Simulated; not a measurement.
## AlN (F-43m): V_Al, q = −1

One charge state (−1) of a vacancy in AlN (F-43m), run in a cell of 54 host atoms with 1 Al taken out.

Calculated with an electronic-structure code; plane-wave PAW DFT, r2SCAN; relaxation and single points of a defect supercell at fixed charge in a uniform background.

## (1) Starting point

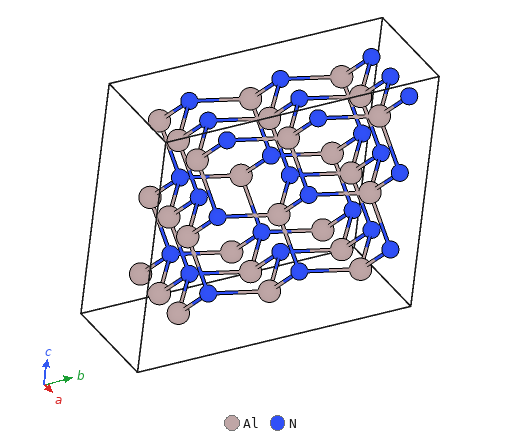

The cell as given, slightly off an axis (aluminium light grey, nitrogen blue).

The cell holds 53 atoms: 26 Al and 27 N. Its edges and angles: a = 9.269 Å, b = 9.269 Å, c = 9.269 Å, α = 60.0°, β = 60.0°, γ = 60.0°. It derives from AlN (space group F-43m). Nearest the centre at fractional (0.333, 0.667, 0.667): N34 at 1.89 Å, N30 at 1.89 Å, N18 at 1.89 Å, N35 at 1.89 Å, Al23 at 3.09 Å, Al31 at 3.09 Å, Al5 at 3.09 Å, Al13 at 3.09 Å. The cell carries charge −1.

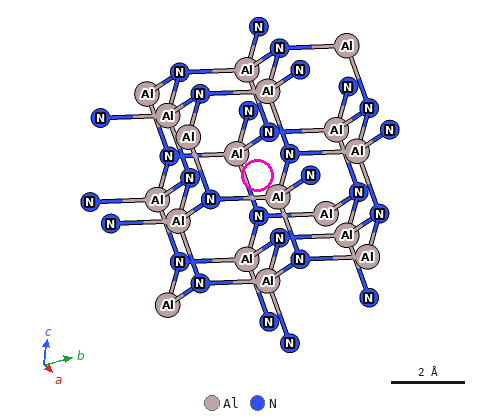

The atoms within 5 Å of the centre. A ring marks the centre wherever it is empty.

Coordinates:

```xyz
53
Lattice="0.0000 6.5542 6.5542 6.5542 0.0000 6.5542 6.5542 6.5542 0.0000" Properties=species:S:1:pos:R:3 pbc="T T T"
Al    0.0000    0.0000    0.0000
N     1.0924    1.0924    1.0924
Al    2.1847    2.1847    0.0000
N     3.2771    3.2771    1.0924
Al    4.3695    4.3695    0.0000
N     5.4618    5.4618    1.0924
Al    2.1847    0.0000    2.1847
N     3.2771    1.0924    3.2771
Al    4.3695    2.1847    2.1847
N     5.4618    3.2771    3.2771
Al    6.5542    4.3695    2.1847
N     7.6466    5.4618    3.2771
Al    4.3695    0.0000    4.3695
N     5.4618    1.0924    5.4618
Al    6.5542    2.1847    4.3695
N     7.6466    3.2771    5.4618
Al    8.7389    4.3695    4.3695
N     9.8313    5.4618    5.4618
Al    0.0000    2.1847    2.1847
N     1.0924    3.2771    3.2771
Al    2.1847    4.3695    2.1847
N     3.2771    5.4618    3.2771
Al    4.3695    6.5542    2.1847
N     5.4618    7.6466    3.2771
Al    2.1847    2.1847    4.3695
N     3.2771    3.2771    5.4618
Al    4.3695    4.3695    4.3695
N     5.4618    5.4618    5.4618
Al    6.5542    6.5542    4.3695
N     7.6466    7.6466    5.4618
Al    4.3695    2.1847    6.5542
N     5.4618    3.2771    7.6466
Al    6.5542    4.3695    6.5542
N     7.6466    5.4618    7.6466
N     9.8313    7.6466    7.6466
Al    0.0000    4.3695    4.3695
N     1.0924    5.4618    5.4618
Al    2.1847    6.5542    4.3695
N     3.2771    7.6466    5.4618
Al    4.3695    8.7389    4.3695
N     5.4618    9.8313    5.4618
Al    2.1847    4.3695    6.5542
N     3.2771    5.4618    7.6466
Al    4.3695    6.5542    6.5542
N     5.4618    7.6466    7.6466
Al    6.5542    8.7389    6.5542
N     7.6466    9.8313    7.6466
Al    4.3695    4.3695    8.7389
N     5.4618    5.4618    9.8313
Al    6.5542    6.5542    8.7389
N     7.6466    7.6466    9.8313
Al    8.7389    8.7389    8.7389
N     9.8313    9.8313    9.8313
```

Screening for the image-charge correction: ε∞ = 4.64, ε0 = 8.51, computed on the host (DFPT, PBEsol, on the r2SCAN cell), and a cell off the functional's own equilibrium shifts the ionic part.

The cell's shortest repeat is 9.3 Å.

Spin is on, and the cell's moment is fixed at 2 μB.

## (2) Relaxation, r2SCAN

Random displacements of about 0.05 Å break the site symmetry at the start, so that the relaxation can reach a distorted minimum if there is one. Forces are taken at one point at (¼, ¼, ¼). The cell holds 1 electron more than the neutral one, with a uniform background that keeps it neutral on the whole. The moment is locked at 2 μB to get this spin state; other moments, where tried, are runs of their own.

qm1_M2.relax/input.yaml

```yaml
crystal:
  lattice:
    - [0.0, 6.55418986, 6.55418986]
    - [6.55418986, 0.0, 6.55418986]
    - [6.55418986, 6.55418986, 0.0]
  atoms:
    - { symbol: Al, position: [0.0, 0.0, 0.0] }
    - { symbol: "N", position: [0.08333333, 0.08333333, 0.08333333] }
    - { symbol: Al, position: [0.0, 0.0, 0.33333333] }
    - { symbol: "N", position: [0.08333333, 0.08333333, 0.41666667] }
    - { symbol: Al, position: [0.0, 0.0, 0.66666667] }
    - { symbol: "N", position: [0.08333333, 0.08333333, 0.75] }
    - { symbol: Al, position: [0.0, 0.33333333, 0.0] }
    - { symbol: "N", position: [0.08333333, 0.41666667, 0.08333333] }
    - { symbol: Al, position: [0.0, 0.33333333, 0.33333333] }
    - { symbol: "N", position: [0.08333333, 0.41666667, 0.41666667] }
    - { symbol: Al, position: [0.0, 0.33333333, 0.66666667] }
    - { symbol: "N", position: [0.08333333, 0.41666667, 0.75] }
    - { symbol: Al, position: [0.0, 0.66666667, 0.0] }
    - { symbol: "N", position: [0.08333333, 0.75, 0.08333333] }
    - { symbol: Al, position: [0.0, 0.66666667, 0.33333333] }
    - { symbol: "N", position: [0.08333333, 0.75, 0.41666667] }
    - { symbol: Al, position: [0.0, 0.66666667, 0.66666667] }
    - { symbol: "N", position: [0.08333333, 0.75, 0.75] }
    - { symbol: Al, position: [0.33333333, 0.0, 0.0] }
    - { symbol: "N", position: [0.41666667, 0.08333333, 0.08333333] }
    - { symbol: Al, position: [0.33333333, 0.0, 0.33333333] }
    - { symbol: "N", position: [0.41666667, 0.08333333, 0.41666667] }
    - { symbol: Al, position: [0.33333333, 0.0, 0.66666667] }
    - { symbol: "N", position: [0.41666667, 0.08333333, 0.75] }
    - { symbol: Al, position: [0.33333333, 0.33333333, 0.0] }
    - { symbol: "N", position: [0.41666667, 0.41666667, 0.08333333] }
    - { symbol: Al, position: [0.33333333, 0.33333333, 0.33333333] }
    - { symbol: "N", position: [0.41666667, 0.41666667, 0.41666667] }
    - { symbol: Al, position: [0.33333333, 0.33333333, 0.66666667] }
    - { symbol: "N", position: [0.41666667, 0.41666667, 0.75] }
    - { symbol: Al, position: [0.33333333, 0.66666667, 0.0] }
    - { symbol: "N", position: [0.41666667, 0.75, 0.08333333] }
    - { symbol: Al, position: [0.33333333, 0.66666667, 0.33333333] }
    - { symbol: "N", position: [0.41666667, 0.75, 0.41666667] }
    - { symbol: "N", position: [0.41666667, 0.75, 0.75] }
    - { symbol: Al, position: [0.66666667, 0.0, 0.0] }
    - { symbol: "N", position: [0.75, 0.08333333, 0.08333333] }
    - { symbol: Al, position: [0.66666667, 0.0, 0.33333333] }
    - { symbol: "N", position: [0.75, 0.08333333, 0.41666667] }
    - { symbol: Al, position: [0.66666667, 0.0, 0.66666667] }
    - { symbol: "N", position: [0.75, 0.08333333, 0.75] }
    - { symbol: Al, position: [0.66666667, 0.33333333, 0.0] }
    - { symbol: "N", position: [0.75, 0.41666667, 0.08333333] }
    - { symbol: Al, position: [0.66666667, 0.33333333, 0.33333333] }
    - { symbol: "N", position: [0.75, 0.41666667, 0.41666667] }
    - { symbol: Al, position: [0.66666667, 0.33333333, 0.66666667] }
    - { symbol: "N", position: [0.75, 0.41666667, 0.75] }
    - { symbol: Al, position: [0.66666667, 0.66666667, 0.0] }
    - { symbol: "N", position: [0.75, 0.75, 0.08333333] }
    - { symbol: Al, position: [0.66666667, 0.66666667, 0.33333333] }
    - { symbol: "N", position: [0.75, 0.75, 0.41666667] }
    - { symbol: Al, position: [0.66666667, 0.66666667, 0.66666667] }
    - { symbol: "N", position: [0.75, 0.75, 0.75] }
  host:
    repeats: [3, 3, 3]
    atoms:
      - { symbol: Al, position: [0.0, 0.0, 0.0] }
      - { symbol: "N", position: [0.25, 0.25, 0.25] }
total_charge: -1
basis:
  ecutwfc: 500
  xc_grid: 2
hamiltonian:
  xc: r2scan
  pseudopotentials: { kind: paw, paw: { folder: soft_1 } }
kpoints:
  mp_grid: { grid: [1, 1, 1], shift: [0.25, 0.25, 0.25] }
magnetization:
  spin_polarized: true
  initial_magnetization: 2
  spin_locking: { lock_magnetization: hard }
scf:
  occupations: { method: fixed }
  max_iter: 100
output:
  forces: true
  charged_corrections:
    epsilon: 4.64
    static_epsilon: 8.51
    defect_position: [0.333333, 0.666667, 0.666667]
relax:
  f_tol: 0.02
  max_steps: 80
  random_displacement: { amplitude: 0.05, seed: 6629 }
checkpoint:
  write: "../qm1_M2.relax.run"
  compress: false
  write_wavefunctions: true
  write_every: 100000
```

On the command line:

```
$ dft run input.yaml --threads 4 --pin off --max-ram 7536MiB --backend cpu --events-out ev --progress --plain --runs-dir out
```

Numbers of over 12 decimals in the logs are rounded to 6 here.

Log:

```text
[... repeated set-up lines and file paths are left out, and long positions are rounded to six places ...]
Warning: This run holds its total moment fixed (magnetization.spin_locking.lock_magnetization: hard) and mixes its density by anderson or broyden (scf.mixing.algorithm, typed or taken by auto). [...]
Engine: dft, aarch64-unknown-linux-gnu
Pseudopotentials: kind: paw
Pseudopotential: Al, paw, valence charge 3, recommended cutoff 500 eV (meta_gga), soft_1/Al.paw
Pseudopotential: N, paw, valence charge 5, recommended cutoff 500 eV (meta_gga), soft_1/N.paw
Functional definition: r2SCAN
  parameter k0 = 0.174
  parameter k1 = 0.065
  parameter a1 = 4.9479
  exchange = r2scan_x(k0 = k0, k1 = k1, a1 = a1)
  correlation = r2scan_c
Crystal: 53 atoms, lattice volume = 563.102 Å³
Basis set: ecut = 500 eV, 14331 PW (Γ), exchange–correlation on 144×144×144 points (8 copies of the dense FFT grid, shifted against one another)
Bands: 161, of which v1, the nominal top of the filled ones, is band 107 counted from 1 (106 counted from 0)
Symmetry: 1 space group operations
k-points: 1
Non-local potential: Al, projectors of the file, l = 0: 2, l = 1: 2, l = 2: 1
Non-local potential: N, projectors of the file, l = 0: 2, l = 1: 2, l = 2: 1
PAW form: soft (Blöchl's): semilocal exchange-correlation on the pseudo side does not see the compensation charge
PAW frozen core: Al, regenerated for the run's functional (the file was generated under x = pbe(κ = 0.804, μ = 0.219515), c = pbe(β = 0.066725))
PAW frozen core: N, regenerated for the run's functional (the file was generated under x = pbe(κ = 0.804, μ = 0.219515), c = pbe(β = 0.066725))
PAW one-centre angular grid: Al, 302 points (default); XC on 160 Gauss nodes
PAW one-centre angular grid: N, 302 points (default); XC on 160 Gauss nodes
Initial density: superposition of atomic densities (chi_scale 0.1, normalization cell, long waves kept (reshape's long-wave potential 0.13 eV rms))
Starting moments: Σ|m| = 2 μB on 53 of 53 sites
Initial wavefunctions: pseudopotential atomic-orbital guess
Functional: x = r2scan, c = r2scan; τ floored in thin density (d = 2e-4 eV/Å³)
SCF iter   1: F=—  HF=-24529.494405 eV  |F-HF|=—  |Δ(HF+E_count)|=         —  Δρ=6.63e-2 (↑6.52e-2 ↓6.63e-2)  dr2=1.15e2  dr2_τ=3.49e0  dr2_m=8.25e-1  M=2.000 μB ∫|m|=2.030 μB  β_m=1.20  ethr=3.10e-3  ⟨swp⟩=5.0  Hψ=1060  notcnv=0  defer=98
preconditioner: auto → Resta (q_TF=auto, 2.322 Å⁻¹)  ε∞=3.3  [insulator: Δε(μ)=0.146 eV  Ē_g=14.969 eV  n_scr=112 (ndim 8)  ℏωp=22.9 eV  f_vac=0.000  ε∞_Penn≈3.3]
spin=Collinear: Resta preconditioning applied to the charge; magnetization (m = ρ↑ − ρ↓) channel mixes plain (no charge-response kernel on spin).
SCF iter   2: F=—  HF=-24508.286839 eV  |F-HF|=—  |Δ(HF+E_count)|=    2.12e1  Δρ=3.45e-2 (↑3.45e-2 ↓3.44e-2)  dr2=3.24e1  dr2_τ=2.55e-1  dr2_m=8.14e-3  M=2.000 μB ∫|m|=2.250 μB  β_m=1.20  ethr=3.10e-3  ⟨swp⟩=3.0  Hψ=563  notcnv=0  defer=103  κ⁻¹=1.0e0(r=1)
SCF iter   3: F=—  HF=-24505.052990 eV  |F-HF|=—  |Δ(HF+E_count)|=    3.23e0  Δρ=1.85e-2 (↑1.77e-2 ↓1.85e-2)  dr2=4.57e0  dr2_τ=5.51e-2  dr2_m=5.79e-2  M=2.000 μB ∫|m|=2.350 μB  β_m=1.20  ethr=3.10e-3  ⟨swp⟩=2.5  Hψ=558  notcnv=0  defer=102  κ⁻¹=7.5e-2(r=2)
SCF iter   4: F=—  HF=-24505.623162 eV  |F-HF|=—  |Δ(HF+E_count)|=   5.70e-1  Δρ=1.78e-2 (↑1.22e-2 ↓1.78e-2)  dr2=3.70e0  dr2_τ=3.93e-2  dr2_m=1.78e-1  M=2.000 μB ∫|m|=2.355 μB  β_m=1.20  ethr=2.14e-3  ⟨swp⟩=2.0  Hψ=391  notcnv=0  defer=103  κ⁻¹=1.8e-2(r=3)
SCF iter   5: F=—  HF=-24505.688868 eV  |F-HF|=—  |Δ(HF+E_count)|=   6.57e-2  Δρ=1.70e-2 (↑1.09e-2 ↓1.70e-2)  dr2=3.59e0  dr2_τ=3.40e-2  dr2_m=1.73e-1  M=2.000 μB ∫|m|=2.357 μB  β_m=1.20  ethr=1.73e-3  ⟨swp⟩=2.0  Hψ=283  notcnv=0  defer=98  κ⁻¹=7.2e-3(r=4)
SCF iter   6: F=—  HF=-24505.718275 eV  |F-HF|=—  |Δ(HF+E_count)|=   2.94e-2  Δρ=1.64e-2 (↑1.05e-2 ↓1.64e-2)  dr2=3.41e0  dr2_τ=2.97e-2  dr2_m=1.54e-1  M=2.000 μB ∫|m|=2.350 μB  β_m=1.20  ethr=1.68e-3  ⟨swp⟩=2.0  Hψ=285  notcnv=0  defer=98  κ⁻¹=2.6e-3(r=5)
SCF iter   7: F=—  HF=-24505.725844 eV  |F-HF|=—  |Δ(HF+E_count)|=   7.57e-3  Δρ=1.52e-2 (↑1.01e-2 ↓1.52e-2)  dr2=3.04e0  dr2_τ=2.44e-2  dr2_m=1.16e-1  M=2.000 μB ∫|m|=2.341 μB  β_m=1.20  ethr=1.59e-3  ⟨swp⟩=1.0  Hψ=281  notcnv=0  defer=98  κ⁻¹=3.2e-4(r=6)
SCF iter   8: F=—  HF=-24505.782902 eV  |F-HF|=—  |Δ(HF+E_count)|=   5.71e-2  Δρ=2.04e-2 (↑5.64e-3 ↓2.04e-2)  dr2=3.79e0  dr2_τ=7.06e-2  dr2_m=5.30e-1  M=2.000 μB ∫|m|=2.407 μB  β_m=1.20  ethr=1.42e-3  ⟨swp⟩=3.0  Hψ=407  notcnv=0  defer=103  κ⁻¹=9.4e-5(r=7)
SCF iter   9: F=—  HF=-24505.815756 eV  |F-HF|=—  |Δ(HF+E_count)|=   3.29e-2  Δρ=1.93e-2 (↑3.04e-3 ↓1.93e-2)  dr2=3.50e0  dr2_τ=5.61e-2  dr2_m=4.89e-1  M=2.000 μB ∫|m|=2.423 μB  β_m=1.20  ethr=1.42e-3  ⟨swp⟩=2.0  Hψ=508  notcnv=0  defer=104  κ⁻¹=9.3e-5(r=8)
SCF iter  10: F=—  HF=-24505.805761 eV  |F-HF|=—  |Δ(HF+E_count)|=   9.99e-3  Δρ=1.38e-2 (↑1.88e-3 ↓1.38e-2)  dr2=1.81e0  dr2_τ=2.76e-2  dr2_m=2.45e-1  M=2.000 μB ∫|m|=2.376 μB  β_m=1.20  ethr=1.42e-3  ⟨swp⟩=2.0  Hψ=395  notcnv=0  defer=103  κ⁻¹=2.1e-4(r=8)
[...]
relax step   8: F+E_penalty+E_count = -24508.30556404 eV  Δ(F+E_penalty+E_count) = -1.869e-4 eV  max|allowed force component| = 1.286e-2 eV/Å  Δτ_max = 0.0036 Å  (9 SCF iters, accepted)
NSCF: frozen V_eff on 1 k-points
the band table was solved once a step of the walk had ended and its energy, with any forces and stress, was formed, with the checks that follow a solve (1920 applications of the Hamiltonian). They found nothing against the state; [...]
iter 1 solved again at ethr=1.88e-11 eV; its pass at ethr=3.10e-3 eV (dr2=4.02e-8 eV) is discarded
SCF iter   1: F=—  HF=-24508.305564 eV  |F-HF|=—  |Δ(HF+E_count)|=         —  Δρ=1.87e-6 (↑1.15e-6 ↓1.87e-6)  dr2=4.03e-8  dr2_τ=5.14e-10  dr2_m=2.77e-9  M=2.000 μB ∫|m|=2.318 μB  β_m=1.20  ethr=1.88e-11  ⟨swp⟩=1.0  Hψ=900  notcnv=0
SCF iter   2: F=-24508.305564 eV  HF=-24508.305564 eV  |F-HF|=3.01e-9  |Δ(HF+E_count)|=   9.85e-9  Δρ=1.32e-6 (↑8.65e-7 ↓1.32e-6)  dr2=2.79e-8  dr2_τ=1.74e-10  dr2_m=6.71e-10  M=2.000 μB ∫|m|=2.318 μB  ethr=1.88e-11  ⟨swp⟩=3.0  Hψ=667  notcnv=0
SCF 9 converged in 2 iterations: F = -24508.305564 eV  dr2 = 2.79e-8
NSCF: frozen V_eff on 1 k-points
the band table was solved once a step of the walk had ended and its energy, with any forces and stress, was formed, with the checks that follow a solve (1302 applications of the Hamiltonian). They found nothing against the state; [...]
SCF converged after 2 iterations
Stability not checked: this state was not tested for a lower state beside it, because the mixer in use, unlike msr1, does not test its closes by its own steps (another_mixer; see scf.mixing.algorithm and scf.lower_state_search)
Magnetization: 2.0000 μB (108.0000 up, 106.0000 down)
Absolute magnetization: 2.3229 μB (∫|ρ↑−ρ↓|, with the PAW one-centre terms)
Spin contamination: 0.0244 ħ² per cell (⟨S²⟩ above its minimum at these occupations)
Per-site moments (μB) at R_I (Å): [(-2.4248956806470924e-6, 0.778718), (-0.000405519, 0.780529), (2.030737254301865e-5, 0.779250), [... 50 left out ...]
Free energy (F): -24508.305564 eV
Harris-Foulkes:  -24508.305564 eV  (|F-HF|=3.01e-9)
Internal energy: -24508.305564 eV  (E = F + TS)
E sigma→0 (E₀):  -24508.305564 eV
Fermi energy:    7.884677 (↑ 7.640290, ↓ 7.884677) eV
--- Per-component energies (eV) ---
  E_band       = 241.504667
  E_kinetic    = 4247.695115
  E_local      = -5865.395067  (includes V_loc(G=0)·N_el)
  E_nonlocal   = 1172.963230
  E_hartree    = 2168.567273
  E_xc         = -2568.824278
  E_vxc        = -3156.478194  (∫ρ·V_xc dr)
  E_paw        = -15861.737794  (= ΣΔE_a)
  E_vpaw       = -663.332018  (= ΣTr[D̂ρ^β])
  E_aug_tail   = -0.000196  (compensation charges beyond the density's cutoff)
  E_vtau       = 168.917280  (kinetic-family band-sum trace: ∫τ·v_τ [+ j·A + Jᵃ·Aᵃ] dr)
  E_ewald      = -7799.212788
  E_core_change = -2.361060  (= ΣΔE_core)
  E_smearing   = -0.000000  (= −TS)
  E_closure    = -0.000000  (closes the sum)
  E_deformation_potential = -16.755607  (in the stress; not in F)
  Σ components = -24508.305564   (vs F -24508.305564, Δ=0.00e0)
--- Forces (eV/Å), atoms counted from 1 ---
  atom   1  Al    -0.00166766    -0.00011402    -0.00261929
  atom   2  N     -0.00178104     0.00220639     0.00240416
  [... 2 atoms left out ...]
  atom   5  Al    -0.00288868    -0.00242723    -0.00878195
  [... 7 atoms left out ...]
  atom  13  Al    -0.00310642    -0.01020464    -0.00397077
  [... 4 atoms left out ...]
  atom  18  N      0.00112669     0.00204587     0.00049375
  [... 4 atoms left out ...]
  atom  23  Al    -0.00365961    -0.00242528     0.00228227
  [... 1 atom left out ...]
  atom  25  Al    -0.00261990    -0.00669100    -0.00165535
  [... 4 atoms left out ...]
  atom  30  N     -0.00036013    -0.00022984     0.00550329
  atom  31  Al     0.00098716     0.00265436    -0.00358900
  [... 2 atoms left out ...]
  atom  34  N      0.00002548     0.00445730     0.00031245
  atom  35  N      0.00095432    -0.00060428     0.00048887
  [... 16 atoms left out ...]
  atom  52  Al     0.00050782     0.00179922     0.00326815
  [... 1 atom left out ...]
  max |Σ_I F_I| component: 5.61e-3 eV/Å
--- Charged-cell corrections in eV (Makov–Payne, q = -1.000 e, ε = 8.510) ---
  F (periodic)     = -24508.305564  (uncorrected; the corrections below are reported, never added to it)
  E_corr1          = +0.295917  (monopole, q²α_M/2εL)
  F Makov-Payne    = -24508.009647  (F + E_corr1; no measured alignment; for a localised charge, not one spread in a band: unchecked)
  no potential alignment in this run, which stands beside a crystal: run the host's input off dft write-host-input, and read the two finished runs by dft place-levels (neither reads a slab, a wire or a sheet, whose cell leaves a vacuum)
--- Band table (eV) ---
  k-point 0 ↑: bands = ["-9.3325", "-8.6075", "-8.2185", "-8.2178", [... 153 left out ...] "17.6867", "17.7352", "18.2460", "18.5695"]
  k-point 0 ↓: bands = ["-9.2728", "-8.5510", "-8.1587", "-8.1580", [... 153 left out ...] "17.7675", "17.7746", "18.2648", "18.5782"]
--- Relaxed structure (8 steps of the walk, 8 accepted, 0 SCFs on fresh bases) ---
  F+E_penalty+E_count = -24508.30556404 eV   max|allowed force component| = 1.286e-2 eV/Å
  atoms:
    - { symbol: Al, position: [0.000852, -0.000468, -0.000819] }
    - { symbol: N, position: [0.083561, 0.083849, 0.083510] }
    [... 2 atoms left out ...]
    - { symbol: Al, position: [0.002198, 0.001297, 0.665526] }
    [... 7 atoms left out ...]
    - { symbol: Al, position: [0.002223, 0.665858, 0.000962] }
    [... 4 atoms left out ...]
    - { symbol: N, position: [0.054096, 0.759553, 0.759214] }
    [... 4 atoms left out ...]
    - { symbol: Al, position: [0.335753, -0.007172, 0.668863] }
    [... 1 atom left out ...]
    - { symbol: Al, position: [0.332475, 0.335576, 0.000969] }
    [... 4 atoms left out ...]
    - { symbol: N, position: [0.426123, 0.387446, 0.759265] }
    - { symbol: Al, position: [0.335776, 0.669193, -0.007525] }
    [... 2 atoms left out ...]
    - { symbol: N, position: [0.426140, 0.759569, 0.387094] }
    - { symbol: N, position: [0.423215, 0.756584, 0.756249] }
    [... 16 atoms left out ...]
    - { symbol: Al, position: [0.659450, 0.669169, 0.668849] }
    [... 1 atom left out ...]
```

Elapsed: 2.7 min, on 4 threads of Arm Neoverse V2, shared host; peak memory 1.8 GiB; 11 min of CPU time.

(Part 1 of 2 ends here.)

[Logs are printed without paths, hosts, clocks, repeated set-up lines and the standing remarks that a program may print on its own settings, such as how far it seeks lower states.]

[Hosts, paths, dates, database ids (printed as entryN), source tags and the programs' standing remarks are cut or masked in the printed files.]

[A defect's name tells the site on which it was built; relaxed atoms can leave that site.]

[For some hosts the program warned that the k-mesh of the response run may be too coarse for force constants and the static dielectric constant; such warnings are not shown here.]
